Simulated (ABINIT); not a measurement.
## Positron calculation of LuSb (part 1 of 2)

LuSb (Fm-3m, 2 atoms in the cell), computed with Kohn-Sham DFT of a periodic cell, LDA, JTH PAW LDA v2.0 sp, no spin polarisation (ABINIT 10.8.3).

The structure derives from a Materials Project entry.

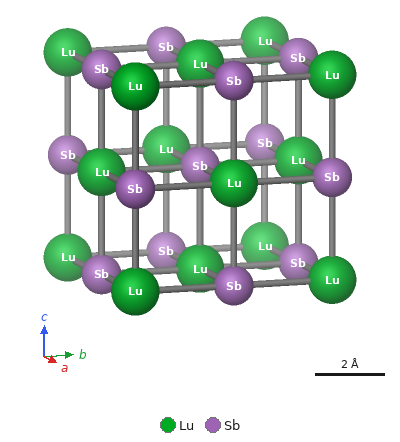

**Figure 1.** The structure as given in the input (ball-and-stick view of the cell 4 times as large as that of the calculation, set on its symmetry axes, seen slightly off an axis). An atom can appear more than once, as a periodic image.

### Input file
```
# Datasets
ndtset 2

# Pseudopotentials
pp_dirpath "./"
pseudos "Lu.LDA_PW-JTH.xml, Sb.LDA_PW-JTH_sp.xml"

# Structure
acell 3*1.0
rprim
     0.0000000000     5.7435029065     5.7435029065
     5.7435029065     0.0000000000     5.7435029065
     5.7435029065     5.7435029065     0.0000000000
ntypat 2
znucl 71 51
natom 2
typat 1 2
xred
            0.0            0.0            0.0
            1/2            1/2            1/2

# Plane-wave basis
ecut 17.0
pawecutdg 34.0

# Exchange and correlation
ixc 7

# SCF cycle
nstep 80

# Output
iomode 3
prteig 0
prtebands 0
prtwf 0

# Dataset 1: electrons
kptopt1 1
ngkpt1 6 6 6
nshiftk1 1
shiftk1 0.0 0.0 0.0
nband1 19
occopt1 3
tsmear1 0.05 eV
tolvrs1 1.0e-10
prtden1 1

# Dataset 2: positron in the electrons' density
positron2 1
ixcpositron2 3
getden2 1
kptopt2 0
nkpt2 1
kpt2 0.0 0.0 0.0
nband2 1
occopt2 2
occ2 1.0
posocc2 1.0
toldfe2 1.0e-7
nline2 10
nnsclo2 2
optforces2 0
optstress2 0
prtden2 0
```

Launched with:
```bash
abinit run.abi > log 2>&1
```

### The program's output
```
.Version 10.8.3 of ABINIT
 DATASET    1 : space group Fm -3 m (#225); Bravais cF (face-center cubic)
================================================================================
 Values of the parameters that define the memory need for DATASET  1.
     intxc =       0    ionmov =       0      iscf =      17    lmnmax =      32
     lnmax =       8     mgfft =      32  mpssoang =       4    mqgrid =    3001
     natom =       2  nloc_mem =       2    nspden =       1   nspinor =       1
    nsppol =       1      nsym =      48    n1xccc =       1    ntypat =       2
    occopt =       3   xclevel =       1
       mpw =        1303          nfft =       32768          nkpt =          16
 PAW method is used; the additional fine FFT grid is defined by:
   mgfftf=        45    nfftf =     91125
================================================================================
================================================================================

 DATASET    2 : space group Fm -3 m (#225); Bravais cF (face-center cubic)
================================================================================
 Values of the parameters that define the memory need for DATASET  2.
     intxc =       0    ionmov =       0      iscf =      17    lmnmax =      32
     lnmax =       8     mgfft =      32  mpssoang =       4    mqgrid =    3001
     natom =       2  nloc_mem =       2    nspden =       1   nspinor =       1
    nsppol =       1      nsym =      48    n1xccc =       1    ntypat =       2
    occopt =       2   xclevel =       1
       mpw =         622          nfft =       32768          nkpt =           1
 PAW method is used; the additional fine FFT grid is defined by:
   mgfftf=        45    nfftf =     91125
================================================================================
================================================================================

--------------------------------------------------------------------------------
------------- Echo of variables that govern the present computation ------------
--------------------------------------------------------------------------------
 -outvars: echo values of preprocessed input variables --------
            acell      1.0000000000E+00  1.0000000000E+00  1.0000000000E+00 Bohr
              amu      1.74967000E+02  1.21753000E+02
             ecut      1.70000000E+01 Hartree
           getden1          0
           getden2          1
              ixc           7
      ixcpositron1          1
      ixcpositron2          3
           jdtset        1    2
           kptopt1          1
           kptopt2          0
         kptrlatt        6    0    0      0    6    0      0    0    6
          kptrlen1     4.87352382E+01
          kptrlen2     3.00000000E+01
            natom           2
            nband1         19
            nband2          1
           ndtset           2
            ngfft          32      32      32
          ngfftdg          45      45      45
             nkpt1         16
             nkpt2          1
            nline1          4
            nline2         10
           nnsclo1          0
           nnsclo2          2
            nstep          80
             nsym          48
           ntypat           2
           occopt1          3
           occopt2          2
        optforces1          2
        optforces2          0
        optstress1          1
        optstress2          0
        pawecutdg      3.40000000E+01 Hartree
         positron1          0
         positron2          1
           prtden1          1
           prtden2          0
        prtebands           0
           prteig           0
            prtwf           0
            rprim      0.0000000000E+00  5.7435029065E+00  5.7435029065E+00
                       5.7435029065E+00  0.0000000000E+00  5.7435029065E+00
                       5.7435029065E+00  5.7435029065E+00  0.0000000000E+00
           shiftk1     0.00000000E+00  0.00000000E+00  0.00000000E+00
           shiftk2     5.00000000E-01  5.00000000E-01  5.00000000E-01
          spgroup         225
           toldfe1     0.00000000E+00 Hartree
           toldfe2     1.00000000E-07 Hartree
           tolvrs1     1.00000000E-10
           tolvrs2     0.00000000E+00
           tsmear1     1.83746611E-03 Hartree
           tsmear2     1.00000000E-02 Hartree
            typat      1  2
           useylm           1
           xangst      0.0000000000E+00  0.0000000000E+00  0.0000000000E+00
                       3.0393308468E+00  3.0393308468E+00  3.0393308468E+00
            xcart      0.0000000000E+00  0.0000000000E+00  0.0000000000E+00
                       5.7435029065E+00  5.7435029065E+00  5.7435029065E+00
             xred      0.0000000000E+00  0.0000000000E+00  0.0000000000E+00
                       5.0000000000E-01  5.0000000000E-01  5.0000000000E-01
            znucl       71.00000   51.00000

================================================================================

 chkinp: Checking input parameters for consistency, jdtset=   1.

 chkinp: Checking input parameters for consistency, jdtset=   2.

================================================================================
== DATASET  1 ==================================================================

--- !DatasetInfo
iteration_state: {dtset: 1, }
dimensions: {natom: 2, nkpt: 16, mband: 19, nsppol: 1, nspinor: 1, nspden: 1, mpw: 1303, }
cutoff_energies: {ecut:  17.0, pawecutdg:  34.0, }
electrons: {nelect:   3.00000000E+01, charge:   0.00000000E+00, occopt:   3.00000000E+00, tsmear:   1.83746611E-03, }
meta: {optdriver: 0, ionmov: 0, optcell: 0, iscf: 17, paral_kgb: 0, }
...

 Exchange-correlation functional for the present dataset will be:
  LDA: Perdew-Wang 92 LSD fit to Ceperley-Alder data - ixc=7
  J.P.Perdew and Y.Wang, PRB 45, 13244 (1992)

 Real(R)+Recip(G) space primitive vectors, cartesian coordinates (Bohr,Bohr^-1):
 R(1)=  0.0000000  5.7435029  5.7435029  G(1)= -0.0870549  0.0870549  0.0870549
 R(2)=  5.7435029  0.0000000  5.7435029  G(2)=  0.0870549 -0.0870549  0.0870549
 R(3)=  5.7435029  5.7435029  0.0000000  G(3)=  0.0870549  0.0870549 -0.0870549
 Unit cell volume ucvol=  3.7893134E+02 bohr^3
 Angles (23,13,12)=  6.00000000E+01  6.00000000E+01  6.00000000E+01 degrees

 Coarse grid specifications (used for wave-functions):

 getcut: wavevector=  0.0000  0.0000  0.0000  ngfft=  32  32  32
         ecut(hartree)=     17.000   => boxcut(ratio)=   2.12260

 Fine grid specifications (used for densities):

 getcut: wavevector=  0.0000  0.0000  0.0000  ngfft=  45  45  45
         ecut(hartree)=     34.000   => boxcut(ratio)=   2.06375

--- Pseudopotential description ------------------------------------------------
- pspini: atom type   1  psp file is ./Lu.LDA_PW-JTH.xml
 Pseudopotential format is: paw10
 basis_size (lnmax)=  8 (lmn_size= 32), orbitals=   0   0   1   1   2   2   3   3
 Spheres core radius: rc_sph= 2.50723334
 Shapefunction is SIN type: shapef(r)=[sin(pi*r/rshp)/(pi*r/rshp)]**2
 Radius for shape functions =  2.31030136
 Compensation charge density is not taken into account in XC energy/potential

- pspini: atom type   2  psp file is ./Sb.LDA_PW-JTH_sp.xml
 Pseudopotential format is: paw10
 basis_size (lnmax)=  4 (lmn_size=  8), orbitals=   0   0   1   1
 Spheres core radius: rc_sph= 2.30676011
 Shapefunction is SIN type: shapef(r)=[sin(pi*r/rshp)/(pi*r/rshp)]**2
 Radius for shape functions =  2.10122246
 Compensation charge density is not taken into account in XC energy/potential

   7.78913661E+03                                ecore*ucvol(ha*bohr**3)
--------------------------------------------------------------------------------

================================================================================

--- !BeginCycle
iteration_state: {dtset: 1, }
solver: {iscf: 17, nstep: 80, nline: 4, wfoptalg: 10, }
tolerances: {tolvrs: 1.00E-10, }
...

     iter   Etot(hartree)      deltaE(h)  residm     nres2
 ETOT  1  -281.02562281917    -2.810E+02 6.398E+00 2.619E+01
 ETOT  2  -283.94488820534    -2.919E+00 5.113E-01 1.087E+01
 ETOT  3  -283.96094878756    -1.606E-02 1.995E-01 1.796E+00
 ETOT  4  -283.96517026258    -4.221E-03 2.544E-02 2.456E+00
 ETOT  5  -283.95903647011     6.134E-03 1.648E-02 5.293E-02
 ETOT  6  -283.95985360495    -8.171E-04 1.170E-02 5.599E-03
 ETOT  7  -283.96001045199    -1.568E-04 4.747E-03 1.151E-02
 ETOT  8  -283.95997423634     3.622E-05 6.021E-03 1.948E-03
 ETOT  9  -283.95996527017     8.966E-06 1.557E-03 5.765E-05
 ETOT 10  -283.95996869260    -3.422E-06 1.633E-03 2.926E-05
 ETOT 11  -283.95996883655    -1.440E-07 7.795E-04 1.644E-05
 ETOT 12  -283.95996876173     7.482E-08 2.061E-03 1.543E-05
 ETOT 13  -283.95996871267     4.907E-08 9.065E-04 6.968E-06
 ETOT 14  -283.95996865893     5.373E-08 2.125E-03 7.504E-08
 ETOT 15  -283.95996866112    -2.188E-09 8.461E-04 5.205E-08
 ETOT 16  -283.95996866089     2.324E-10 1.775E-03 1.973E-08
 ETOT 17  -283.95996866063     2.556E-10 6.578E-04 1.028E-09
 ETOT 18  -283.95996866065    -1.592E-11 1.241E-03 6.823E-10
 ETOT 19  -283.95996866064     3.638E-12 4.481E-04 9.147E-11

 At SCF step   19       nres2   =  9.15E-11 < tolvrs=  1.00E-10 =>converged.

 Cartesian components of stress tensor (hartree/bohr^3)
  sigma(1 1)=  1.57734348E-04  sigma(3 2)=  0.00000000E+00
  sigma(2 2)=  1.57734348E-04  sigma(3 1)=  0.00000000E+00
  sigma(3 3)=  1.57734348E-04  sigma(2 1)=  0.00000000E+00

--- !ResultsGS
iteration_state: {dtset: 1, }
comment   : Summary of ground state results
lattice_vectors:
- [  0.0000000,   5.7435029,   5.7435029, ]
- [  5.7435029,   0.0000000,   5.7435029, ]
- [  5.7435029,   5.7435029,   0.0000000, ]
lattice_lengths: [   8.12254,    8.12254,    8.12254, ]
lattice_angles: [ 60.000,  60.000,  60.000, ] # degrees, (23, 13, 12)
lattice_volume:   3.7893134E+02
convergence: {deltae:  3.638E-12, res2:  9.147E-11, residm:  4.481E-04, diffor: null, }
etotal    :  -2.83959969E+02
entropy   :   0.00000000E+00
fermie    :  -2.61336186E-01
cartesian_stress_tensor: # hartree/bohr^3
- [  1.57734348E-04,   0.00000000E+00,   0.00000000E+00, ]
- [  0.00000000E+00,   1.57734348E-04,   0.00000000E+00, ]
- [  0.00000000E+00,   0.00000000E+00,   1.57734348E-04, ]
pressure_GPa:  -4.6407E+00
xred      :
- [  0.0000E+00,   0.0000E+00,   0.0000E+00, Lu]
- [  5.0000E-01,   5.0000E-01,   5.0000E-01, Sb]
cartesian_forces: # hartree/bohr
- [ -0.00000000E+00,  -0.00000000E+00,  -0.00000000E+00, ]
- [ -0.00000000E+00,  -0.00000000E+00,  -0.00000000E+00, ]
force_length_stats: {min:   0.00000000E+00, max:   0.00000000E+00, mean:   0.00000000E+00, }
...

 Integrated electronic density in atomic spheres:
 ------------------------------------------------
 Atom  Sphere_radius  Integrated_density
    1        2.50723         22.63643587
    2        2.30676          2.46012387

================================================================================

 ----iterations are completed or convergence reached----

 Mean square residual over all n,k,spin=   26.307E-07; max=  44.815E-05
 reduced coordinates (array xred) for    2 atoms
       0.000000000000      0.000000000000      0.000000000000
       0.500000000000      0.500000000000      0.500000000000
 rms dE/dt=  0.0000E+00; max dE/dt=  0.0000E+00; dE/dt below (all hartree)
    1       0.000000000000      0.000000000000      0.000000000000
    2       0.000000000000      0.000000000000      0.000000000000

 cartesian coordinates (angstrom) at end:
    1      0.00000000000000     0.00000000000000     0.00000000000000
    2      3.03933084681303     3.03933084681303     3.03933084681303

 cartesian forces (hartree/bohr) at end:
    1     -0.00000000000000    -0.00000000000000    -0.00000000000000
    2     -0.00000000000000    -0.00000000000000    -0.00000000000000
 frms,max,avg= 0.0000000E+00 0.0000000E+00   0.000E+00  0.000E+00  0.000E+00 h/b
```

The ABINIT run behind this (2 atoms in its input) took 34 s on one thread of AMD EPYC 7R43 (Zen 3). The host was shared with other jobs.
